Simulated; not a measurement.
# Effective band structure of TiAu₄

TiAu₄ in the tetragonal space group I4/m, a = 6.550 Å and c = 3.964 Å. Its primitive cell is 5 times as large as that of a simpler lattice with one atom a cell, if the elements that take turns on its sites are counted as one. Each dot is a state; its area is the share of a small-cell state that it holds at that k. Computed with r²SCAN (a plane-wave cutoff of 500 eV and 10 × 10 × 10 k-points). Zero is the Fermi level. Labels are those of the small cell's zone, taken as ideal and cubic; the true cell departs from that a little, so points that a cubic lattice makes alike can differ here.

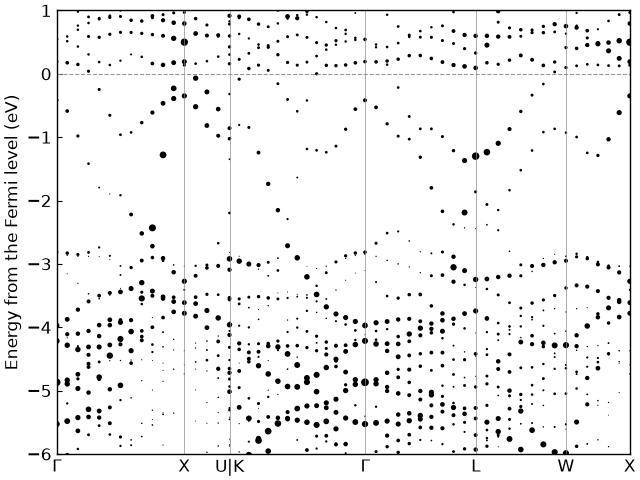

Between −5.0 eV and the Fermi level, 3 % of the weight lies in levels that hold at least 0.8 of a state (levels at one energy counted together), and 79 % in levels under half. Levels that share a state thus hold most of the filled weight in this range. Deeper bands aren't counted, and may be mixed less or more.

**Why are some of the bands faint?** The true cell is five times as large, so five wave vectors of the small cell fold onto one, and the order mixes their states. A state's shares over them add up to one. A state that is faint here has its weight at the others.

Spin–orbit coupling is left out; it splits the Au 5d level in two, over 1 eV apart. The run says nothing on whether this crystal structure is the stable one.

Run time: 64 s on 4 threads of Arm Neoverse V1, shared host (SCF, states at listed k-points, bands and DOS, r2SCAN, TiAu4, 5 atoms, k-mesh 10×10×10, cutoff 500 eV, dense mesh 14×14×14).
